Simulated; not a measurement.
# Atoms in WB

WB, orthorhombic, space group Cmcm (No. 63), a = 3.135 Å, b = 8.403 Å and c = 3.063 Å. This is the relaxed structure, by LDA.

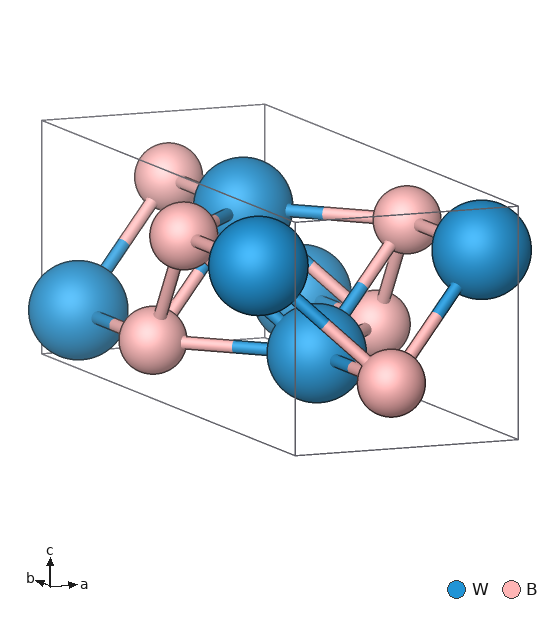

An atom on a face belongs half to this cell, one on an edge a quarter and one at a corner an eighth, since the neighbouring cells share it. That gives:

| element | place | drawn | share of each | atoms |
| --- | --- | --- | --- | --- |
| W | on a face | 4 | 1/2 | 2 |
| W | inside | 2 | 1 | 2 |
| B | on a face | 4 | 1/2 | 2 |
| B | inside | 2 | 1 | 2 |

So the cell holds 4 W and 4 B, which is four formula units of WB.

Its volume is 80.69 Å³ and the atoms in it weigh 778.60 u, so the density is 778.60 × 1.6605 / 80.69 = 16.02 g/cm³.

The structure is taken as given: this run doesn't tell whether it is the form that the compound takes at room conditions.

Measured cost: 66 s on 4 threads of Arm Neoverse V1, shared host (cell relaxation, LDA, BW, 4 atoms, k-mesh 16×16×16, cutoff 420 eV).
